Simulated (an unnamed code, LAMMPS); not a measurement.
**Amorphous SiO2 (96 atoms): geometry optimisation**

How does amorphous SiO2 (96 atoms) relax, and what do bonds, charges and levels look like afterwards?

Calculated with the unnamed code; Kohn-Sham DFT, PBE, PAW (set soft_2), plane waves.

Measured values to set the calculation against. A silica glass plate was measured by high-energy x-ray diffraction at 20 K and the Si-O distance was taken from the first PDF peak (“Polyhedral units and network connectivity in calcium aluminosilicate glasses from high-energy x-ray diffraction”, 2000, arxiv:cond-mat/0007490): nearest Si–O distance 1.61 Å; number of O about Si 4. The nearest silicon-silicon distance in amorphous silica was obtained by fitting a symmetric peak to the measured radial distribution (as quoted in “New insights into the origin of the first sharp diffraction peak in amorphous silica from an analysis of chemical and radial ordering”, 2024, arxiv:2403.10632): nearest Si–Si distance 3.08 Å; nearest O–O distance 2.63 Å. The mean Si-O-Si angle was obtained by reanalysing earlier high-energy photon diffraction data in combination with published neutron diffraction data on silica glass (“Bond angle distribution in amorphous germania and silica”, 1996, arxiv:chem-ph/9603004): Si–O–Si angle 148.3 °.

## Step 1: The structure

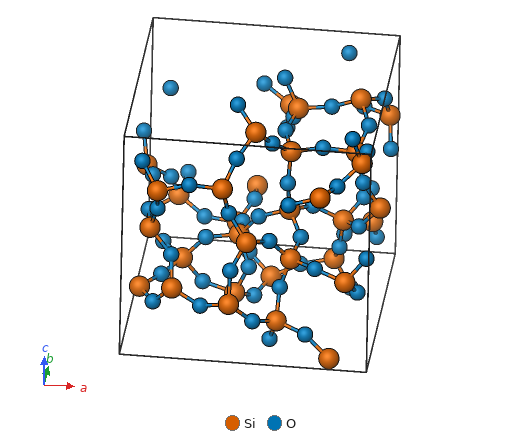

Start, viewed slightly off an axis; silicon orange, oxygen blue. Bonds to atoms that aren't drawn are left out. Some periodic images of atoms are drawn too.

The cell holds 96 atoms: 32 Si and 64 O. Its edges and angles: a = 11.889 Å, b = 11.889 Å, c = 11.889 Å, α = 90.0°, β = 90.0°, γ = 90.0°. 96 atoms (32 Si, 64 O) placed at random at 1.9 g/cm³, melted at 5000 K for 10 ps at fixed volume with the Vashishta potential (Vashishta, Kalia, Rino and Ebbsjo, Phys. Rev. B 41, 12197 (1990)). Quenched from 5000 K to 300 K at 50 K/ps and fixed volume, held 5 ps, then minimised at fixed cell. The density is one point of a scan and needn't be that of the real material.

Limits known from the start: The quench rate of 50 K/ps far exceeds what a furnace or splat quench reaches, so expect more defects and frozen-in strain than in a real sample. The starting topology of bonds comes from the classical model. The Brillouin zone is sampled at Γ only, in a cell whose shortest periodic width is 12 Å.

## Step 2: How the cell was made

A classical potential makes the cell.

This step: classical MD, Vashishta potential (Vashishta, Kalia, Rino and Ebbsjo, Phys. Rev. B 41, 12197 (1990)) (LAMMPS 22 Jul 2025 - Update 4).

in.lmp reads:

```
# melt-quench of Si32O64
units metal
atom_style atomic
boundary p p p
region box block 0 11.8886 0 11.8886 0 11.8886
create_box 2 box
mass 1 28.0850   # Si
mass 2 15.9990   # O
create_atoms 1 random 32 4101 NULL overlap 1.4 maxtry 2000
create_atoms 2 random 64 4108 NULL overlap 1.4 maxtry 2000
pair_style vashishta/table 100000 0.2
pair_coeff * * SiO.1990.vashishta Si O
neigh_modify delay 0 every 1 check yes
thermo_style custom step time temp pe press density
thermo_modify norm yes
timestep 0.001
thermo 100
min_style cg
minimize 1e-4 1e-4 200 2000
reset_timestep 0
velocity all create 5000 4102 mom yes dist gaussian
fix lim all nve/limit 0.05
fix lan all langevin 5000 5000 0.1 4103 zero yes
thermo 500
run 1000 post no
unfix lim
unfix lan
thermo 1666
fix md all nvt temp 5000 5000 0.1
run 10000 post no
unfix md
thermo 9400
fix md all nvt temp 5000 300 0.1
run 94000 post no
unfix md
thermo 2500
fix md all nvt temp 300 300 0.1
run 5000 post no
unfix md
thermo 100
min_style cg
minimize 0 1e-3 2000 20000
write_dump all custom glass.dump id type xs ys zs modify sort id
```

Launch:

```
$ lmp -in in.lmp -log none -nocite
```

Numbers of over 12 decimals in the logs are rounded to 6 here.

Log:

```text
LAMMPS (22 Jul 2025 - Update 4)
Created orthogonal box = (0 0 0) to (11.8886 11.8886 11.8886)
Created 32 atoms
Created 64 atoms
   Step          Time           Temp          PotEng         Press         Density
         0   0              0              3.3765891      1126531.5      1.9000214
       100   0.1            0             -8.5384177     -62099.506      1.9000214
       101   0.101          0             -8.5392587     -62857.132      1.9000214
Minimization stats:
  Stopping criterion = energy tolerance
  Energy initial, next-to-last, final =
      3.37658914737465  -8.53841766983632   -8.5392587337795
  Force two-norm initial, final = 760.4718 2.4653509
  Iterations, force evaluations = 101 145
   Step          Time           Temp          PotEng         Press         Density
         0   0              5000          -8.5392587     -23828.332      1.9000214
[... 10 lines left out ...]
[... 2 lines left out ...]
   Step          Time           Temp          PotEng         Press         Density
[... 12 lines left out ...]
   Step          Time           Temp          PotEng         Press         Density
[... 2 lines left out ...]
    110000   110            351.90567     -8.8747051     -51042.783      1.9000214
   Step          Time           Temp          PotEng         Press         Density
    110000   110            351.90567     -8.8747051     -51042.783      1.9000214
    110100   110.1          351.90567     -8.9091043     -51692.152      1.9000214
    110102   110.102        351.90567     -8.9091043     -51692.524      1.9000214
Minimization stats:
  Stopping criterion = force tolerance
  Energy initial, next-to-last, final =
     -8.87470510673859  -8.90910432029759  -8.90910432026676
  Force two-norm initial, final = 15.553317 0.00096675657
  Iterations, force evaluations = 102 204
```

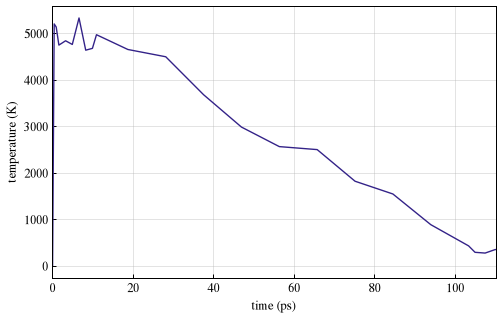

Temperature against time.

## Step 3: Single point at the start

The forces at the start show how far the geometry lies from a minimum of this functional.

input.yaml reads:

```yaml
crystal:
  lattice:
    - [11.8886, 0.0, 0.0]
    - [0.0, 11.8886, 0.0]
    - [0.0, 0.0, 11.8886]
  atoms:
    - { symbol: Si, position: [0.98297, 0.84456, 0.71812] }
    - { symbol: Si, position: [0.61642, 0.13701, 0.13023] }
    - { symbol: Si, position: [0.42079, 0.50042, 0.31333] }
    - { symbol: Si, position: [0.13963, 0.81369, 0.30099] }
    - { symbol: Si, position: [0.8327, 0.57116, 0.37339] }
    - { symbol: Si, position: [0.84209, 0.04995, 0.02309] }
    - { symbol: Si, position: [0.41239, 0.45002, 0.07254] }
    - { symbol: Si, position: [0.66039, 0.22182, 0.37192] }
    - { symbol: Si, position: [0.4367, 0.9985, 0.26617] }
    - { symbol: Si, position: [0.09279, 0.18994, 0.48685] }
    - { symbol: Si, position: [0.50379, 0.26454, 0.91637] }
    - { symbol: Si, position: [0.78702, 0.67873, 0.13502] }
    - { symbol: Si, position: [0.7966, 0.00952, 0.77837] }
    - { symbol: Si, position: [0.628, 0.69838, 0.8006] }
    - { symbol: Si, position: [0.88325, 0.67124, 0.87886] }
    - { symbol: Si, position: [0.05121, 0.22899, 0.19167] }
    - { symbol: Si, position: [0.99477, 0.43906, 0.51453] }
    - { symbol: Si, position: [0.49527, 0.07877, 0.51097] }
    - { symbol: Si, position: [0.19787, 0.45583, 0.21104] }
    - { symbol: Si, position: [0.94373, 0.19531, 0.84804] }
    - { symbol: Si, position: [0.62966, 0.442, 0.74184] }
    - { symbol: Si, position: [0.57163, 0.92509, 0.68915] }
    - { symbol: Si, position: [0.39277, 0.08275, 0.74583] }
    - { symbol: Si, position: [0.89299, 0.11224, 0.34299] }
    - { symbol: Si, position: [0.89426, 0.43559, 0.76553] }
    - { symbol: Si, position: [0.19891, 0.0646, 0.28557] }
    - { symbol: Si, position: [0.91747, 0.89127, 0.1994] }
    - { symbol: Si, position: [0.62795, 0.45379, 0.46972] }
    - { symbol: Si, position: [0.38537, 0.75002, 0.23004] }
    - { symbol: Si, position: [0.02179, 0.68733, 0.49642] }
    - { symbol: Si, position: [0.13246, 0.0659, 0.72552] }
    - { symbol: Si, position: [0.53527, 0.67244, 0.03579] }
    - { symbol: O, position: [0.81744, 0.59106, 0.23804] }
    - { symbol: O, position: [0.11374, 0.74808, 0.41746] }
    - { symbol: O, position: [0.43814, 0.73781, 0.10494] }
    - { symbol: O, position: [0.48107, 0.54968, 0.01111] }
    - { symbol: O, position: [0.50121, 0.46949, 0.41872] }
    - { symbol: O, position: [0.85867, 0.66234, 0.01577] }
    - { symbol: O, position: [0.12619, 0.33776, 0.19548] }
    - { symbol: O, position: [0.92542, 0.42555, 0.63243] }
    - { symbol: O, position: [0.79806, 0.98473, 0.91231] }
    - { symbol: O, position: [0.66986, 0.00501, 0.73719] }
    - { symbol: O, position: [0.65265, 0.66356, 0.10741] }
    - { symbol: O, position: [0.81327, 0.80471, 0.18136] }
    - { symbol: O, position: [0.61934, 0.2183, 0.24078] }
    - { symbol: O, position: [0.76739, 0.14007, 0.37933] }
    - { symbol: O, position: [0.07134, 0.32629, 0.49398] }
    - { symbol: O, position: [0.92675, 0.96767, 0.0878] }
    - { symbol: O, position: [0.92966, 0.55287, 0.82643] }
    - { symbol: O, position: [0.90732, 0.16068, 0.97579] }
    - { symbol: O, position: [0.43591, 0.04578, 0.39454] }
    - { symbol: O, position: [0.06013, 0.55877, 0.52573] }
    - { symbol: O, position: [0.12683, 0.1353, 0.6071] }
    - { symbol: O, position: [0.16235, 0.94473, 0.3348] }
    - { symbol: O, position: [0.99894, 0.75877, 0.61204] }
    - { symbol: O, position: [0.90021, 0.98254, 0.30053] }
    - { symbol: O, position: [0.53049, 0.03934, 0.17446] }
    - { symbol: O, position: [0.10865, 0.55308, 0.22734] }
    - { symbol: O, position: [0.08384, 0.9377, 0.71781] }
    - { symbol: O, position: [0.58448, 0.19984, 0.01023] }
    - { symbol: O, position: [0.90311, 0.67486, 0.4287] }
    - { symbol: O, position: [0.62057, 0.42548, 0.60494] }
    - { symbol: O, position: [0.75953, 0.42734, 0.77807] }
    - { symbol: O, position: [0.76273, 0.69734, 0.82016] }
    - { symbol: O, position: [0.55568, 0.9666, 0.56008] }
    - { symbol: O, position: [0.31747, 0.04653, 0.22413] }
    - { symbol: O, position: [0.59797, 0.7934, 0.70704] }
    - { symbol: O, position: [0.29062, 0.45495, 0.31389] }
    - { symbol: O, position: [0.25046, 0.76881, 0.23477] }
    - { symbol: O, position: [0.59119, 0.5713, 0.76559] }
    - { symbol: O, position: [0.71093, 0.55827, 0.4371] }
    - { symbol: O, position: [0.46809, 0.4444, 0.19758] }
    - { symbol: O, position: [0.41841, 0.63674, 0.29896] }
    - { symbol: O, position: [0.2614, 0.0611, 0.76551] }
    - { symbol: O, position: [0.45955, 0.96444, 0.75484] }
    - { symbol: O, position: [0.90773, 0.46148, 0.41087] }
    - { symbol: O, position: [0.43876, 0.17079, 0.84039] }
    - { symbol: O, position: [0.57747, 0.17809, 0.47089] }
    [... 12 atom lines left out ...]
    - { symbol: O, position: [0.74016, 0.08334, 0.10679] }
    - { symbol: O, position: [0.86981, 0.91988, 0.70828] }
    - { symbol: O, position: [0.11812, 0.11583, 0.18948] }
    - { symbol: O, position: [0.9351, 0.20474, 0.24959] }
    - { symbol: O, position: [0.06163, 0.13576, 0.81857] }
    - { symbol: O, position: [0.68574, 0.34944, 0.40479] }
kpoints:
  mp_grid: { grid: [1, 1, 1] }
hamiltonian:
  xc: pbe
scf:
  occupations: { method: fermi_dirac, width: 0.025 }
output:
  forces: true
```

Launch:

```
$ dft run input.yaml --threads 4 --pin off --max-ram 8192MiB --backend cpu --events-out ev --progress --plain --runs-dir out
```

Log:

```text
Engine: dft, aarch64-unknown-linux-gnu
Pseudopotentials: kind: paw
Pseudopotential: Si, paw, valence charge 4, recommended cutoff 420 eV (normal), Si.paw
Pseudopotential: O, paw, valence charge 6, recommended cutoff 420 eV (normal), O.paw
[... 5 lines on functional and potentials left out ...]
Crystal: 96 atoms, lattice volume = 1680.321 Å³
Basis set: ecut = 420 eV, 32795 PW (Γ), exchange–correlation on 160×160×160 points (8 copies of the dense FFT grid, shifted against one another)
Bands: 352, of which v1, the nominal top of the filled ones, is band 256 counted from 1 (255 counted from 0)
Symmetry: 1 space group operations
Space group: P1 (ITA 1), of the structure as read, at distance tolerance 1.2e-4 Å
k-points: 1
[... 5 lines on functional and potentials left out ...]
Initial density: superposition of atomic densities (neutral atoms: chi_scale 0, normalization atom), corrected by the library's trained network
Initial wavefunctions: pseudopotential atomic-orbital guess
Functional: x = pbe(κ = 0.804, μ = 0.219515), c = pbe(β = 0.066725)
SCF iter   1: F=—  HF=-56760.052744 eV  |F-HF|=—  |Δ(HF+E_count)|=         —  Δρ=3.69e-3  dr2=5.45e-1  ethr=1.77e-3  ⟨swp⟩=7.0  Hψ=1750  notcnv=0  defer=66
preconditioner: auto → Resta (q_TF=auto, 2.238 Å⁻¹)  ε∞=2.6  [insulator: Δε(μ)=1.074 eV  Ē_g=16.138 eV  σ=0.025 eV  W_gap=1.00  n_scr=304 (ndim 8)  ℏωp=20.5 eV  f_vac=0.332  D(μ)=0.00/eV (n_scr^D=0)  ε∞_Penn≈2.6  vacuum switching on, ρ_ref=1.9e-2 e/Å³]
SCF iter   2: F=—  HF=-56760.074316 eV  |F-HF|=—  |Δ(HF+E_count)|=   2.16e-2  Δρ=1.60e-2  dr2=8.49e0  ethr=1.06e-4  ⟨swp⟩=3.0  Hψ=617  notcnv=0  defer=87
preconditioner: auto → LDOS  [insulator: Δε(μ)=0.088 eV  Ē_g=16.130 eV  σ=0.025 eV  W_gap=0.71  n_scr=304 (ndim 8)  ℏωp=20.5 eV  f_vac=0.332  D(μ)=20.11/eV (n_scr^D=80)  ε∞_Penn≈2.6  β→1.0]
SCF iter   3: F=—  HF=-56760.039900 eV  |F-HF|=—  |Δ(HF+E_count)|=   3.44e-2  Δρ=3.64e-3  dr2=4.36e-1  ethr=1.06e-4  ⟨swp⟩=3.0  Hψ=618  notcnv=0  defer=87
SCF iter   4: F=—  HF=-56760.013968 eV  |F-HF|=—  |Δ(HF+E_count)|=   2.59e-2  Δρ=3.78e-3  dr2=3.80e-1  ethr=8.52e-5  ⟨swp⟩=3.0  Hψ=553  notcnv=0  defer=32
automatic band count: iteration 4 solves 297 bands in place of 352: the levels show a gap, and the empty bands left out lie too high to hold charge; the band table lists the bands solved (type scf.n_extra_bands for more)
SCF iter   5: F=—  HF=-56759.985405 eV  |F-HF|=—  |Δ(HF+E_count)|=   2.86e-2  Δρ=2.43e-3  dr2=2.27e-1  ethr=7.43e-5  ⟨swp⟩=2.0  Hψ=466  notcnv=0  defer=32
SCF iter   6: F=—  HF=-56759.966668 eV  |F-HF|=—  |Δ(HF+E_count)|=   1.87e-2  Δρ=1.94e-3  dr2=1.38e-1  ethr=4.44e-5  ⟨swp⟩=2.0  Hψ=343  notcnv=0  defer=32
SCF iter   7: F=—  HF=-56759.949366 eV  |F-HF|=—  |Δ(HF+E_count)|=   1.73e-2  Δρ=8.83e-4  dr2=2.56e-2  ethr=2.70e-5  ⟨swp⟩=2.0  Hψ=277  notcnv=0  defer=32
SCF iter   8: F=—  HF=-56759.947012 eV  |F-HF|=—  |Δ(HF+E_count)|=   2.35e-3  Δρ=5.13e-4  dr2=7.34e-3  ethr=5.00e-6  ⟨swp⟩=2.0  Hψ=535  notcnv=0  defer=32
SCF iter   9: F=—  HF=-56759.947048 eV  |F-HF|=—  |Δ(HF+E_count)|=   3.66e-5  Δρ=4.56e-4  dr2=6.38e-3  ethr=1.43e-6  ⟨swp⟩=2.0  Hψ=458  notcnv=0  defer=32
SCF iter  10: F=—  HF=-56759.946516 eV  |F-HF|=—  |Δ(HF+E_count)|=   5.32e-4  Δρ=7.05e-5  dr2=3.00e-5  ethr=1.25e-6  ⟨swp⟩=2.0  Hψ=268  notcnv=0  defer=32
SCF iter  11: F=—  HF=-56759.947468 eV  |F-HF|=—  |Δ(HF+E_count)|=   9.52e-4  Δρ=6.19e-5  dr2=1.34e-4  ethr=5.86e-9  ⟨swp⟩=3.0  Hψ=657  notcnv=0  defer=32
SCF iter  12: F=—  HF=-56759.947460 eV  |F-HF|=—  |Δ(HF+E_count)|=   7.96e-6  Δρ=2.62e-5  dr2=2.41e-5  ethr=5.86e-9  ⟨swp⟩=3.0  Hψ=460  notcnv=0  defer=32
SCF iter  13: F=—  HF=-56759.947458 eV  |F-HF|=—  |Δ(HF+E_count)|=   1.66e-6  Δρ=5.12e-6  dr2=9.36e-7  ethr=4.71e-9  ⟨swp⟩=2.0  Hψ=268  notcnv=0  defer=32
SCF iter  14: F=-56759.947458 eV  HF=-56759.947458 eV  |F-HF|=1.11e-9  |Δ(HF+E_count)|=   5.64e-8  Δρ=6.85e-7  dr2=4.84e-9  ethr=1.95e-11  ⟨swp⟩=3.0  Hψ=1017  notcnv=0
SCF 1 converged in 14 iterations: F = -56759.947458 eV  dr2 = 4.84e-9
  greatest PAW one-centre occupation: 0.869 electrons in one spin orbital (limit 2), on the O atom at site 57 (counted from 0), in its partial waves of l = 0
SCF converged after 14 iterations
Free energy (F): -56759.947458 eV
Harris-Foulkes:  -56759.947458 eV  (|F-HF|=1.11e-9)
Internal energy: -56759.945469 eV  (E = F + TS)
E sigma→0 (E₀):  -56759.946464 eV
Entropy (-TS):   -0.001989 eV (-0.021 meV/atom)
Fermi energy:    2.556066 eV
--- Per-component energies (eV) ---
  E_band       = -3636.148298
  E_kinetic    = 12849.470310
  E_local      = -50231.074999  (includes V_loc(G=0)·N_el)
  E_nonlocal   = 3838.679759
  E_hartree    = 19962.245365
  E_xc         = -6524.792089
  E_vxc        = -7571.751213  (∫ρ·V_xc dr)
  E_paw        = -26595.412367  (= ΣΔE_a)
  E_vpaw       = -2446.130153  (= ΣTr[D̂ρ^β])
  E_aug_tail   = 0.165134  (compensation charges beyond the density's cutoff)
  E_ewald      = -10059.226582
  E_smearing   = -0.001989  (= −TS)
  E_closure    = -0.000000  (closes the sum)
  Σ components = -56759.947458   (vs F -56759.947458, Δ=0.00e0)
--- Forces (eV/Å), atoms counted from 1 ---
  atom   1  Si     0.08362957    -0.40881647    -0.28992940
  atom   2  Si    -0.34680558     0.32344864    -0.28109164
  atom   3  Si    -0.89057660    -0.00687647    -0.74253517
  atom   4  Si     0.33603338    -0.64398980    -0.10056160
  atom   5  Si     0.57429971     0.00182588     0.09416649
  atom   6  Si    -0.61305216    -0.35685052    -0.55051705
  atom   7  Si    -0.79810365     0.39763186     0.88127490
  atom   8  Si    -0.53187204     0.08808757    -0.10968656
  atom   9  Si     0.43306002    -0.23237987     0.34586004
  atom  10  Si     0.08450991     0.08093830     0.43614997
  atom  11  Si     0.30784755     0.23614009    -0.37671831
  atom  12  Si    -0.04289462    -0.49352150    -0.38873868
  atom  13  Si     0.49756771     0.04780168     0.25061248
  atom  14  Si     0.50740710    -0.58121014     0.25602550
[...]
atom  95  O      0.62106230     0.19701396     0.40098748
  atom  96  O      0.46255050    -0.07821606    -0.20939679
  max |Σ_I F_I| component: 5.59e-5 eV/Å
```

Elapsed: 30 s, on 4 threads of Arm Neoverse N1, shared host; peak memory 1.9 GiB.

Numbers from this run:

```yaml
free_energy: -56759.9475 eV
free_energy_per_atom: -591.2495 eV/atom
scf_cycles: 14
r_m_s_force_component: 0.5371 eV/Å
longest_force: 4.133 eV/Å
fermi_energy: 2.556 eV
```

The r.m.s. force component of 0.54 eV/Å sets the starting point.

Neighbours are counted within 2.08 Å (O-Si).

Length of the force by element and coordination:

```
element  coordination  atoms  mean length of the force (eV/Å)  spread  least   most
      O           all     64                            0.715   0.453  0.180   2.36
      O             1      1                            0.661       0  0.661  0.661
      O             2     63                            0.716   0.457  0.180   2.36
     Si           all     32                            0.836   0.681  0.299   4.13
     Si             3      1                             1.67       0   1.67   1.67
     Si             4     31                            0.809   0.675  0.299   4.13
```

[end of part 1 of 4]

[Logs are printed without paths, hosts, clocks, repeated set-up lines and the standing remarks that a program may print on its own settings, such as how far it seeks lower states.]

[Hosts, paths, dates, database ids (printed as entryN), source tags and the programs' standing remarks are cut or masked in the printed files.]
